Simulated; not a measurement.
## Run report: Sr$_{2}$TiRuO$_{6}$, single-point calculation

Sr$_{2}$TiRuO$_{6}$ (10 atoms in the cell), computed with DFT PBE, scalar-relativistic, plane waves, PAW, no spin polarisation.

The structure derives from a Materials Project entry. Figures and captions count atoms from 1; the log counts them from 0 in places.

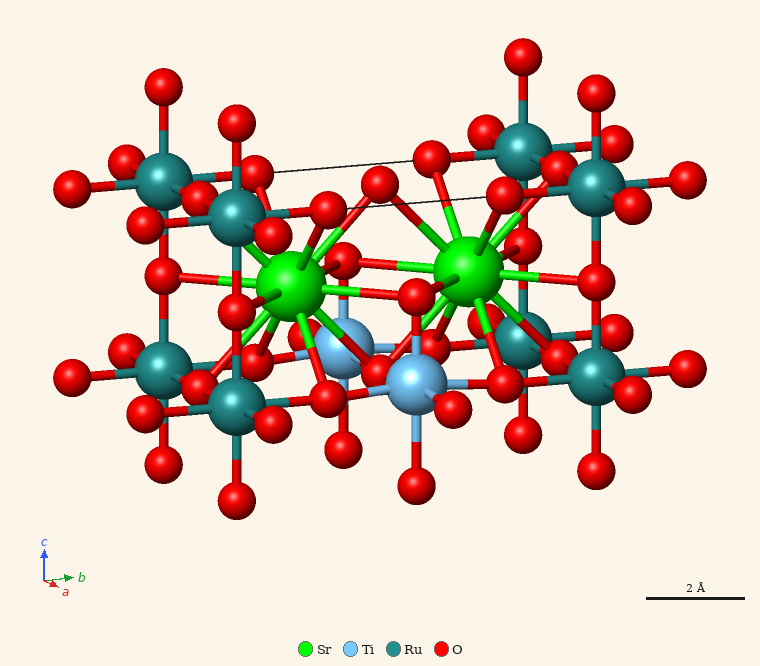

Figure 1. The input geometry (ball-and-stick view of the cell of the calculation, set on other vectors, seen slightly off an axis; bonded neighbours outside the cell are drawn too). An atom can appear more than once, as a periodic image.

Input file:
```yaml
crystal:
  lattice:
    - [3.947376, 0.0, 0.0]
    - [0.0, 3.947376, 0.0]
    - [0.0, 0.0, 7.95574]
  atoms:
    - { symbol: Sr, position: [0.5, 0.5, 0.746998] }
    - { symbol: Sr, position: [0.5, 0.5, 0.253002] }
    - { symbol: Ti, position: [0.037999927, 0.0, 0.5] }
    - { symbol: Ru, position: [0.0, 0.0, 0.0] }
    - { symbol: O, position: [0.0, 0.0, 0.745896] }
    - { symbol: O, position: [0.0, 0.0, 0.254104] }
    - { symbol: O, position: [0.5, 0.0, 0.5] }
    - { symbol: O, position: [0.5, 0.0, 0.0] }
    - { symbol: O, position: [0.0, 0.5, 0.5] }
    - { symbol: O, position: [0.0, 0.5, 0.0] }
basis:
  ecutwfc: 420
  fft_grid_basis: typed
kpoints:
  mp_grid: { grid: [6, 6, 4] }
hamiltonian:
  xc: pbe
  pseudopotentials: { kind: paw }
scf:
  occupations: { method: gaussian, width: 0.05 }
output:
  forces: true
  stress: true
  eigenvalues: true
  bader: true
  write_density: true
  volumetric_format: npy
```

Machine: 2 threads of Arm Neoverse N1, 98 GiB of memory available, shared host.

Launched with:
```bash
dft run input.yaml --threads 2 --pin off --max-ram 4096MiB --backend cpu --events-out ev --progress --plain --runs-dir out
```

What the program printed:
```
Engine: dft, aarch64-unknown-linux-gnu
Pseudopotentials: kind: paw
Pseudopotential: Sr, paw, valence charge 10, recommended cutoff 420 eV (normal), Sr.paw
Pseudopotential: Ti, paw, valence charge 12, recommended cutoff 420 eV (normal), Ti.paw
Pseudopotential: Ru, paw, valence charge 16, recommended cutoff 420 eV (normal), Ru.paw
Pseudopotential: O, paw, valence charge 6, recommended cutoff 420 eV (normal), O.paw
Functional definition: PBE
  parameter kappa = 0.804
  parameter beta = 0.06672455060314922
  exchange = pbe_x(kappa = kappa, mu = beta*pi^2/3)
  correlation = pbe_c(beta = beta)
Crystal: 10 atoms, lattice volume = 123.965 Å³
Basis set: ecut = 420 eV, 2443 PW (Γ), exchange–correlation on 54×54×108 points (8 copies of the dense FFT grid, shifted against one another)
Bands: 52, of which v1, the nominal top of the filled ones, is band 42 counted from 1 (41 counted from 0)
Symmetry: 4 space group operations
Space group: Pmm2 (ITA 25), of the structure as read, at distance tolerance 5.0e-5 Å
k-points: 48 of 144 (time reversal used)
Non-local potential: Sr, projectors of the file, l = 0: 3, l = 1: 2, l = 2: 2
Non-local potential: Ti, projectors of the file, l = 0: 3, l = 1: 2, l = 2: 3, l = 3: 1
Non-local potential: Ru, projectors of the file, l = 0: 3, l = 1: 2, l = 2: 2, l = 3: 1
Non-local potential: O, projectors of the file, l = 0: 2, l = 1: 2, l = 2: 1
PAW form: soft (Blöchl's): semilocal exchange-correlation on the pseudo side does not see the compensation charge
PAW one-centre angular grid: Sr, 110 points (default); XC on 64 Gauss nodes
PAW one-centre angular grid: Ti, 590 points (default); XC on 64 Gauss nodes
PAW one-centre angular grid: Ru, 590 points (default); XC on 64 Gauss nodes
PAW one-centre angular grid: O, 110 points (default); XC on 64 Gauss nodes
Initial density: superposition of atomic densities (neutral atoms: chi_scale 0, normalization atom), corrected by the library's trained network
Initial wavefunctions: pseudopotential atomic-orbital guess
Functional: x = pbe(κ = 0.804, μ = 0.2195149727645171), c = pbe(β = 0.06672455060314922)
SCF iter   1: F=—  HF=-18881.122029 eV  |F-HF|=—  |Δ(HF+E_count)|=         —  Δρ=3.87e-3  dr2=4.32e-2  ethr=1.77e-3  ⟨swp⟩=7.4  Hψ=10341  notcnv=0  defer=67
preconditioner: auto → Kerker (q_TF=auto, 2.557 Å⁻¹)  [metal: Δε(μ)=0.010 eV  Ē_g=12.192 eV  σ=0.050 eV  W_gap=0.11  n_scr=38 (ndim 8)  ℏωp=26.7 eV  f_vac=0.002  D(μ)=6.42/eV (n_scr^D=54)]
SCF iter   2: F=—  HF=-18881.124310 eV  |F-HF|=—  |Δ(HF+E_count)|=   2.28e-3  Δρ=2.11e-3  dr2=1.95e-2  ethr=5.14e-5  ⟨swp⟩=2.1  Hψ=4690  notcnv=0  defer=179
SCF iter   3: F=—  HF=-18881.121889 eV  |F-HF|=—  |Δ(HF+E_count)|=   2.42e-3  Δρ=7.23e-4  dr2=3.68e-3  ethr=2.32e-5  ⟨swp⟩=2.0  Hψ=2393  notcnv=0  defer=179
SCF iter   4: F=—  HF=-18881.121279 eV  |F-HF|=—  |Δ(HF+E_count)|=   6.10e-4  Δρ=6.58e-4  dr2=1.07e-3  ethr=4.38e-6  ⟨swp⟩=1.3  Hψ=2416  notcnv=0  defer=179
SCF iter   5: F=—  HF=-18881.121098 eV  |F-HF|=—  |Δ(HF+E_count)|=   1.81e-4  Δρ=5.14e-4  dr2=2.62e-4  ethr=1.28e-6  ⟨swp⟩=2.1  Hψ=3827  notcnv=0  defer=179
SCF iter   6: F=—  HF=-18881.121057 eV  |F-HF|=—  |Δ(HF+E_count)|=   4.14e-5  Δρ=1.49e-4  dr2=4.50e-5  ethr=3.12e-7  ⟨swp⟩=1.1  Hψ=2484  notcnv=0  defer=179
SCF iter   7: F=—  HF=-18881.120320 eV  |F-HF|=—  |Δ(HF+E_count)|=   7.37e-4  Δρ=5.01e-5  dr2=2.88e-6  ethr=5.36e-8  ⟨swp⟩=2.3  Hψ=4198  notcnv=0  defer=180
SCF iter   8: F=—  HF=-18881.120321 eV  |F-HF|=—  |Δ(HF+E_count)|=   4.55e-7  Δρ=1.74e-5  dr2=3.85e-7  ethr=3.43e-9  ⟨swp⟩=2.0  Hψ=4116  notcnv=0  defer=180
SCF iter   9: F=-18881.120321 eV  HF=-18881.120321 eV  |F-HF|=7.17e-9  |Δ(HF+E_count)|=   6.46e-8  Δρ=5.46e-6  dr2=5.16e-8  ethr=1.19e-10  ⟨swp⟩=13.2  Hψ=13220  notcnv=0
SCF 1 converged in 9 iterations: F = -18881.120321 eV  dr2 = 5.16e-8
  greatest PAW one-centre occupation: 0.999 electrons in one spin orbital (limit 2), on the Ti atom at site 2 (counted from 0), in its partial waves of l = 0
SCF converged after 9 iterations
Free energy (F): -18881.120321 eV
Harris-Foulkes:  -18881.120321 eV  (|F-HF|=7.17e-9)
Internal energy: -18881.110858 eV  (E = F + TS)
E sigma→0 (E₀):  -18881.115590 eV
Entropy (-TS):   -0.009462 eV (-0.946 meV/atom)
Fermi energy:    11.579063 eV
--- Per-component energies (eV) ---
  E_band       = -461.986917
  E_kinetic    = 2325.418769
  E_local      = -5952.613957  (includes V_loc(G=0)·N_el)
  E_nonlocal   = 1037.496098
  E_hartree    = 2031.347432
  E_xc         = -1079.678141
  E_vxc        = -1253.349338  (∫ρ·V_xc dr)
  E_paw        = -10842.047804  (= ΣΔE_a)
  E_vpaw       = -681.650638  (= ΣTr[D̂ρ^β])
  E_aug_tail   = 0.014639  (compensation charges beyond the density's cutoff)
  E_ewald      = -6401.047895
  E_smearing   = -0.009462  (= −TS)
  E_closure    = 0.000000  (closes the sum)
  Σ components = -18881.120321   (vs F -18881.120321, Δ=0.00e0)
--- Forces (eV/Å), atoms counted from 1 ---
  atom   1  Sr     0.21159699    -0.00000000    -0.02459886
  atom   2  Sr     0.21159699    -0.00000000     0.02459886
  atom   3  Ti    -0.90501512     0.00000000     0.00000000
  atom   4  Ru     0.01304571     0.00000000     0.00000000
  atom   5  O      0.06473162     0.00000000    -0.01229327
  atom   6  O      0.06473162     0.00000000     0.01229327
  atom   7  O      0.25353056     0.00000000     0.00000000
  atom   8  O      0.00566201     0.00000000     0.00000000
  atom   9  O      0.08273656     0.00000000     0.00000000
  atom  10  O     -0.00258663     0.00000000     0.00000000
  max |Σ_I F_I| component: 3.03e-5 eV/Å
--- Stress (GPa, compression-positive) ---
       -0.757489       0.000000       0.000000
        0.000000      -2.444339       0.000000
        0.000000       0.000000      -1.181071
  P = ⅓ Tr σ = -1.4610 GPa (-14.610 kbar)
--- Band table (eV; the first three rows and the last of 48) ---
  k-point 0: bands = ["-62.5571", "-45.9854", "-32.6077", "-32.5992", "-32.3973", "-22.7205", "-22.7139", "-22.2978", "-22.2785", "-22.2241", "-7.9379", "-7.1524", "-7.1047", "-6.3514", "-6.0161", "-6.0111", "-4.7222", "-4.6952", "-4.6859", "-4.6563", "-4.6447", "-4.2267", "5.2135", "6.6694", "6.6736", "7.0128", "7.3262", "7.3315", "7.4803", "7.5409", "7.6253", "7.9882", "8.6932", "8.6945", "8.8077", "8.9266", "8.9657", "9.0844", "9.4856", "9.6013", "9.6197", "10.1975", "10.3096", "11.6241", "12.7475", "12.7591", "13.5059", "13.6642", "14.8309", "15.4972", "15.5246", "15.8371"]
  k-point 1: bands = ["-62.5571", "-45.9854", "-32.6077", "-32.5992", "-32.3973", "-22.7215", "-22.7129", "-22.2978", "-22.2786", "-22.2241", "-7.9257", "-7.1344", "-7.1046", "-6.3402", "-6.0894", "-6.0160", "-4.6896", "-4.6804", "-4.6619", "-4.6606", "-4.6326", "-4.2822", "5.4727", "6.6696", "6.6715", "6.8172", "7.2890", "7.3030", "7.6376", "7.6399", "7.7825", "8.0482", "8.5180", "8.5797", "8.7085", "8.8408", "8.9439", "8.9651", "9.0857", "9.3860", "9.5528", "10.5866", "10.5987", "11.6243", "12.7462", "13.1123", "13.3819", "13.6359", "14.8340", "15.7402", "15.7618", "15.9592"]
  k-point 2: bands = ["-62.5571", "-45.9854", "-32.6077", "-32.5992", "-32.3973", "-22.7223", "-22.7120", "-22.2978", "-22.2788", "-22.2241", "-7.9130", "-7.1174", "-7.1046", "-6.2742", "-6.2196", "-6.0171", "-4.6776", "-4.6740", "-4.6684", "-4.6658", "-4.5138", "-4.3851", "5.9380", "6.3869", "6.6696", "6.6719", "7.2678", "7.2900", "7.8507", "7.8726", "8.1204", "8.1279", "8.1331", "8.3195", "8.4689", "8.7098", "8.8142", "8.8758", "8.9654", "9.2991", "9.5070", "10.8544", "10.8963", "11.6245", "12.7449", "13.1962", "13.2418", "13.8211", "14.8354", "15.8338", "16.2898", "16.3402"]
  k-point 47: bands = ["-62.5568", "-45.9832", "-32.6254", "-32.6168", "-32.3951", "-22.6783", "-22.6756", "-22.3584", "-22.2867", "-22.2817", "-6.8298", "-6.8270", "-6.3104", "-6.3060", "-6.1298", "-5.9992", "-4.7978", "-4.7808", "-4.7043", "-4.6927", "-4.5589", "-4.5069", "3.7344", "4.0250", "4.8555", "5.7775", "5.7963", "5.9404", "6.1785", "6.2165", "6.3759", "6.8797", "6.8830", "6.9890", "9.3002", "9.3069", "9.4958", "9.5565", "9.6091", "10.1866", "11.9683", "11.9706", "12.1579", "14.3321", "14.3796", "14.6559", "15.3058", "16.7757", "17.2856", "17.4880", "17.6828", "17.7889"]
--- Bader charges: 10 sites ---
  site symbol  charge [e]  shift [e]
     0     Sr      1.6049     0.0000
     1     Sr      1.6049     0.0000
     2     Ti      2.2026     0.0045
     3     Ru      1.7238     0.0007
     4      O     -1.2078     0.0006
     5      O     -1.2078     0.0006
     6      O     -1.2564     0.0022
     7      O     -1.0870     0.0004
     8      O     -1.2905     0.0011
     9      O     -1.0867     0.0004
  estimated error of the sums over rays = 6.0e-4 e
```

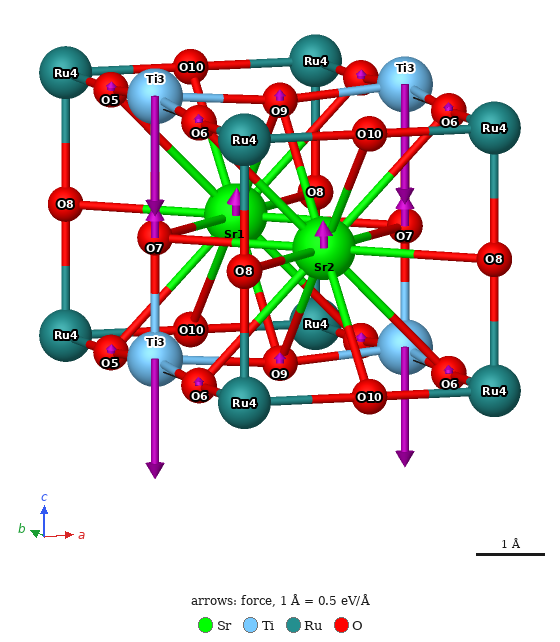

Figure 2. Forces on the atoms as pink arrows (ball-and-stick view of the cell of the calculation, set on other vectors, seen slightly off an axis; atoms are numbered from 1 in the order of the input); the smallest are left out. The largest act on Ti3 (0.91 eV/Å). The geometry is not a stationary point of this energy.

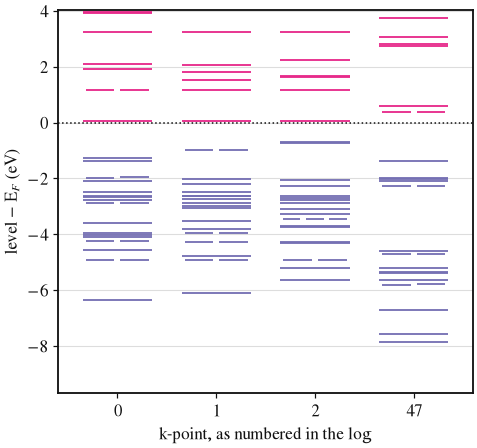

Figure 3. Kohn–Sham levels near the Fermi level (dotted) at the few k-points that the log prints; levels within 0.02 eV of each other stand side by side. The system is metallic on the full mesh.

Summary:

```csv
quantity,value
outcome,converged
space group (tolerance 0.01 Å),Pmm2 (25)
electrons treated,84
free energy,−18881.1203 eV
Fermi energy,11.579 eV
gap on the k-point mesh,none (metallic)
pressure,−1.46 GPa
largest force (length of the vector),0.905 eV/Å
wall time,90 s (CPU time 3 min)
peak memory,0.51 GiB
```
